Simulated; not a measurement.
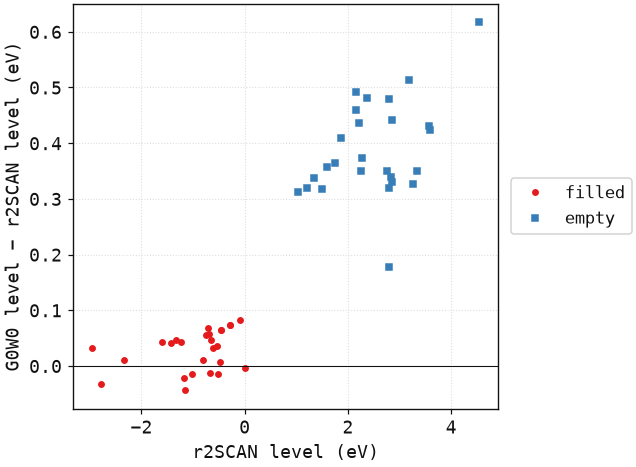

Change of each level from r2SCAN to G0W0 against its r2SCAN energy, both sets counted from their own valence top.

System: SrAlGeH, space group P3m1, 4 atoms in the cell, relaxed with r2SCAN; a = 4.241 Å, c = 4.983 Å (hexagonal axes). Starting point: r2SCAN, built-in PAW set, no spin polarisation, no spin-orbit coupling, 6×6×4 k mesh, 500 eV cutoff, fixed occupations. Many-body step: G0W0 with empty bands 126, screening cutoff 80 eV and frequency treatment contour deformation.

### By how much does the gap open?

Over the k points that were corrected, the smallest gap goes from 1.03 eV in r2SCAN (A to M) to 1.34 eV in G0W0 (A to M), a change of +0.31 eV (+30 %).

### Is the correction a rigid shift of the empty levels?

Counted from the valence top, the lowest empty level moves by +0.31 eV at M, +0.50 eV at A and +0.35 eV at K; over the 13 points that were corrected the shifts run from +0.18 to +0.50 eV: a spread of 0.32 eV on a mean of 0.36 eV, so one scissor shift doesn't describe this level. Only two empty levels a point were corrected, so a higher one could drop under them.

### Is the valence band stretched or squeezed?

Down to 3.0 eV under the top, the filled levels show no stretch on the whole; single levels move by up to 0.07 eV against that.

```
k point  r2SCAN direct gap (eV)  G0W0 direct gap (eV)
      M                    1.57                  1.85
      A                    2.16                  2.66
      K                    2.24                  2.55
```

Spin-orbit coupling is left out, which matters for Ge. The k mesh is thin for GW. The PAW data sets were made with another functional. The cell comes from a database of computed structures, and whether it is the stable form of this composition wasn't checked. Bands, cutoffs and mesh are finite, so these values aren't at the basis limit.

The run behind this (4 atoms in its input) took 2.7 min on 2 threads of Intel Xeon Platinum 8375C (Ice Lake), with a peak memory of 0.72 GiB. Command: `dft run input.yaml --threads 2 --pin off --max-ram 3686MiB --backend cpu --events-out ev --progress --plain --runs-dir out`. The host was shared, and the program was a development build.
